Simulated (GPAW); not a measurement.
# HfTa: plasmons and their dispersion

Wanted: the plasmon energy of HfTa and how it moves with q.

Main program and level: GPAW 26.7.0; DFT, PBE, plane-wave PAW (GPAW data sets), scalar-relativistic, RPA, finite momentum transfer.

## (1) The starting structure

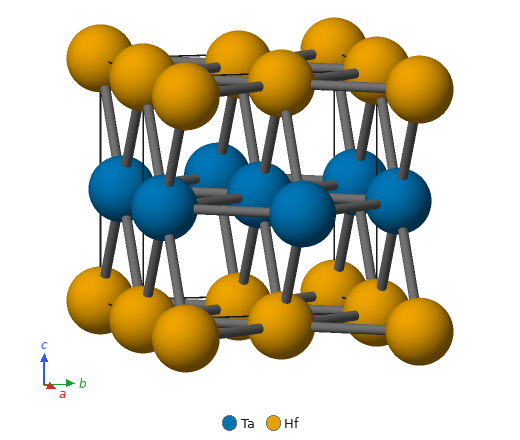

The starting structure, seen slightly off an axis (tantalum blue, hafnium orange). 2×1×1 cells are drawn. This picture shows the conventional cell, with its axes. Some periodic images of atoms are drawn too.

Structure file:

```cif
data_structure
_symmetry_space_group_name_H-M 'Cmmm'
_symmetry_Int_Tables_number 65
_cell_length_a 3.4255
_cell_length_b 4.7992
_cell_length_c 4.8476
_cell_angle_alpha 90.000
_cell_angle_beta 90.000
_cell_angle_gamma 90.000
_cell_volume 79.69
loop_
_atom_site_label
_atom_site_type_symbol
_atom_site_symmetry_multiplicity
_atom_site_Wyckoff_symbol
_atom_site_fract_x
_atom_site_fract_y
_atom_site_fract_z
_atom_site_occupancy
Ta1 Ta 2 c 0.50000 0.00000 0.50000 1
Hf1 Hf 2 a 0.00000 0.00000 0.00000 1
```

## (2) Ground state

The self-consistent density comes first; it also tells whether there is a gap, which decides the occupations and the need for a Drude term.

This step: DFT, PBE, plane-wave PAW (GPAW data sets), scalar-relativistic, ground state (GPAW 26.7.0).

gs.py

```python
from ase import Atoms
from ase.dft.bandgap import bandgap
from gpaw import GPAW, PW, FermiDirac

atoms = Atoms(['Ta', 'Hf'],
              cell=[[1.71274700, -2.39960100, 0.00000000],
                    [1.71274700, 2.39960100, 0.00000000],
                    [0.00000000, 0.00000000, 4.84755500]],
              scaled_positions=[[0.50000000, 0.50000000, 0.50000000],
                                [0.00000000, 0.00000000, 0.00000000]],
              pbc=[True, True, True])
atoms.calc = GPAW(mode=PW(450), xc='PBE', kpts={'size': (8, 8, 5), 'gamma': True},
                  occupations=FermiDirac(0.05), maxiter=150, txt='gs.txt')
print('energy (eV)', atoms.get_potential_energy())
print('Fermi level (eV)', atoms.calc.get_fermi_level())
print('valence electrons', atoms.calc.get_number_of_electrons())
print('gap (eV)', bandgap(atoms.calc, output=None)[0])
print('direct gap (eV)', bandgap(atoms.calc, direct=True, output=None)[0])
atoms.calc.write('gs.gpw')
```

Started as:

```console
$ OMP_NUM_THREADS=1 python gs.py
```

Numbers of over 12 decimals in the logs are rounded to 6 here.

The log of the run:

```text
__  _  _
 | _ |_)|_||  |
 |__||  | ||/\| - 26.7.0

Versions:
  Python: 3.12.14
  ASE:    3.29.0
  Numpy:  2.5.5
  Scipy:  1.18.1
  Libxc:  7.0.0

Input parameters:
  mode=PW(ecut=450.000000),
  kpts=MonkhorstPack(size=(8, 8, 5), gamma=True),
  maxiter=150,
  occupations=Occupations(name='fermi-dirac', width=0.05, fixmagmom=False),
  xc=XC(name='PBE')

Diagonalizing LCAO Hamiltonian
Converting LCAO to pw mode

[...]
|          0 |       -56.389 |     2.000 |
|        ... |               |           |
|          3 |       -22.842 |     2.000 |
|          4 |       -22.666 |     2.000 |
[...]
|         17 |        15.492 |     0.000 |
|         18 |        16.285 |     0.000 |

No gap
No difference between direct/indirect transitions

--- standard output ---
energy (eV) -17.049474
Fermi level (eV) 10.753851
valence electrons 25.0
gap (eV) 0.0
direct gap (eV) 0.0
[key lines of the parts left out:]
Converged in 9 steps
Free energy:     -17.064376
dipole moment: (-12.426454, 0.000000, -17.585178)  # |e|*Ang
```

Run time: 14 s. Hardware: 1 thread of Arm Neoverse V2, shared host; peak memory 0.16 GiB.

Numbers from this step:

| Quantity | Value |
| --- | --- |
| energy | -17.05 eV |
| Fermi energy | 10.75 eV |
| electrons | 25 |

There are states at the Fermi level within the smearing, so the occupations stay smeared.

## (3) Bands for the response

At the fixed density, many empty bands are solved on the mesh of the response, since the spectrum sums over them.

This step: DFT, PBE, plane-wave PAW (GPAW data sets), scalar-relativistic, bands at fixed density (GPAW 26.7.0).

nscf.py

```python
from ase.dft.bandgap import bandgap
from gpaw import GPAW, FermiDirac

calc = GPAW('gs.gpw').fixed_density(kpts={'size': (16, 16, 10), 'gamma': True}, nbands=41, convergence={'bands': 35},
                                    occupations=FermiDirac(0.05), txt='nscf.txt')
print('gap (eV)', bandgap(calc, output=None)[0])
print('direct gap (eV)', bandgap(calc, direct=True, output=None)[0])
print('top band over the Fermi level (eV)', min(calc.get_eigenvalues(kpt=k)[34] for k in range(len(calc.get_ibz_k_points()))) - calc.get_fermi_level())
calc.write('full.gpw', mode='all')
```

Started as:

```console
$ OMP_NUM_THREADS=1 python nscf.py
```

The log of the run:

```text
Diagonalizing LCAO Hamiltonian
Converting LCAO to pw mode
convergence criteria:
- Maximum integral of absolute [eigenst]ate change: 4e-08 eV^2 / valence electron
maximum number of iterations: 150

SCF iterations
|iter     |      energy | eigst |  dens |
|iter:   1||             | +3.10 |       |
|iter:   2||             | +1.56 |       |
|iter:   3||             | +0.58 |       |
[...]
|iter:  11||             | -5.98 |       |
|iter:  12||             | -6.74 |       |
|iter:  13||             | -7.43c|       |
SCF steps: 13
  __  _  _
 | _ |_)|_||  |
 |__||  | ||/\| - 26.7.0

Versions:
  Python: 3.12.14
  ASE:    3.29.0
  Numpy:  2.5.5
  Scipy:  1.18.1
  Libxc:  7.0.0

Input parameters:
  mode=PW(ecut=450.000000),
  convergence={'bands': 35},
  gpts=array([15, 15, 24]),
  kpts=MonkhorstPack(size=(16, 16, 10), gamma=True),
  maxiter=150,
  nbands=41,
  occupations=Occupations(name='fermi-dirac', width=0.05, fixmagmom=False),
  parallel={},
  xc=XC(name='PBE')

--- standard output ---
gap (eV) 0.0
direct gap (eV) 0.0
top band over the Fermi level (eV) 27.093020
```

It took 4.3 min on 1 thread; peak memory 0.48 GiB.

## (4) Loss at finite momentum

The inverse dielectric function at finite momentum is what electrons and inelastic X-rays measure.

This step: DFT, PBE, plane-wave PAW (GPAW data sets), scalar-relativistic, RPA, finite momentum transfer (GPAW 26.7.0).

eels.py

```python
import numpy as np
from gpaw.response.df import DielectricFunction

df = DielectricFunction('full.gpw', frequencies={'type': 'nonlinear', 'domega0': 0.03, 'omega2': 8},
                        ecut=30,
                        eta=0.1,
                        nbands=35,
                        txt='df.txt')
for i, q_c in enumerate([[0.0000000000, 0.0625000000, 0.0000000000], [0.0000000000, 0.1875000000, 0.0000000000], [0.0000000000, 0.3125000000, 0.0000000000], [0.0000000000, 0.5000000000, 0.0000000000], [0.0000000000, 0.7500000000, 0.0000000000], [0.0000000000, 1.0000000000, 0.0000000000]]):
    df.get_eels_spectrum(xc='RPA', q_c=np.array(q_c), filename=f'eels_{i}.csv')
```

Started as:

```console
$ OMP_NUM_THREADS=1 python eels.py
```

The log of the run:

```text
Using integrator: PointIntegrator
NonLinearFrequencyDescriptor(from 0.000 to 100.485 eV, 541 points)
Nonperiodic BCs:  [False False False]
Using integrator: PointIntegrator
NonLinearFrequencyDescriptor(from 0.000 to 100.485 eV, 541 points)
Nonperiodic BCs:  [False False False]
Using integrator: PointIntegrator

Calculating chi0 body with:
    Ground state adapter containing:
    Number of spins: 1
    Number of kpoints: 2560
    Number of irreducible kpoints: 438
    Number of completely occupied states: 10
    Number of partially occupied states: 14

    Linear response parametrization:
    q_c: [0.0, 0.0625, 0.0]
    Number of frequency points: 541
    Planewave cutoff: 30.0
    Number of bands: 35
    Number of planewaves: 19
    Broadening (eta): 0.1

Integrating chi0 body.

Symmetries of q_c:
    Direct symmetries (Uq -> q): 2
    Indirect symmetries (TUq -> q): 0
In total 2 allowed symmetries.

1536 groups of equivalent kpoints. 40.0% reduction.

Integral kind: spectral function
```

Wall time 3.4 min (1 thread); peak memory 0.29 GiB.

This step gave:

* centre of weight of the strongest loss peak in the window: 20.24 eV

The loss function −Im 1/ε(q,E) has structure finer than the step of the table below, so its rows give means over 2.5 eV, whole bins alone (the curve runs from 0 to 26.9 eV). Peaks (eV: height): q = 0.14 Å⁻¹ 20.44: 4.43; q = 0.42 Å⁻¹ 20.44: 3.45; q = 0.70 Å⁻¹ 20.57: 2.38; q = 1.13 Å⁻¹ 20.95: 1.22; q = 1.69 Å⁻¹ 20.95: 0.704, 23.89: 0.546.

The momentum lies along (0.81, 0.58, 0.00); shown as far as the bands summed reach, 27 eV; sum at mesh points, not converged in k. Loss function −Im 1/ε(q,E) against energy loss; means over each step:

| energy loss (eV) | q = 0.14 Å⁻¹ | q = 0.42 Å⁻¹ | q = 0.70 Å⁻¹ | q = 1.13 Å⁻¹ | q = 1.69 Å⁻¹ |
| --- | --- | --- | --- | --- | --- |
| 2.5 | 0.0692 | 0.0628 | 0.0614 | 0.0728 | 0.0809 |
| 5.0 | 0.0744 | 0.0846 | 0.103 | 0.139 | 0.164 |
| 7.5 | 0.163 | 0.175 | 0.180 | 0.186 | 0.163 |
| 10.0 | 0.238 | 0.295 | 0.364 | 0.358 | 0.194 |
| 12.5 | 0.381 | 0.358 | 0.348 | 0.315 | 0.200 |
| 15.0 | 0.418 | 0.479 | 0.450 | 0.348 | 0.270 |
| 17.5 | 1.24 | 1.11 | 0.858 | 0.629 | 0.404 |
| 20.0 | 3.49 | 2.83 | 2.05 | 1.13 | 0.576 |
| 22.5 | 1.34 | 1.31 | 1.46 | 1.06 | 0.513 |
| 25.0 | 0.278 | 0.331 | 0.540 | 0.737 | 0.518 |

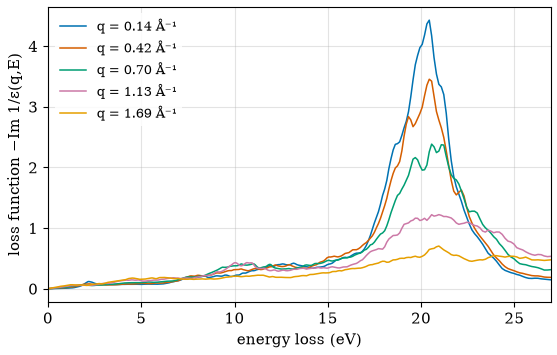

Loss function −Im 1/ε(q,E), plotted against energy loss.

## (5) Outcome

```yaml
centre_of_weight_of_the_strongest_loss_peak_in_the_window: 20.2 eV
```

In words: At q = 0.14 Å⁻¹ the loss function has distinct maxima near 20.4 eV. Loss at finite momentum: the centre of weight of the main loss peak, taken over the points above half height, moves from 20.2 eV at q = 0.14 Å⁻¹ to 21.4 eV at 1.13 Å⁻¹. Heights and fine structure depend on the k-mesh and the broadening typed. Spin-orbit coupling is left out although heavy atoms are present. The window ends at 27 eV, and stronger loss can lie above it. 

[Machine, clock and banner lines and Python warnings are left out of the logs.]

[Logs are printed without paths, hosts, clocks, repeated set-up lines and the standing remarks that a program may print on its own settings, such as how far it seeks lower states.]

[Hosts, paths, dates, database ids (printed as entryN), source tags and the programs' standing remarks are cut or masked in the printed files.]
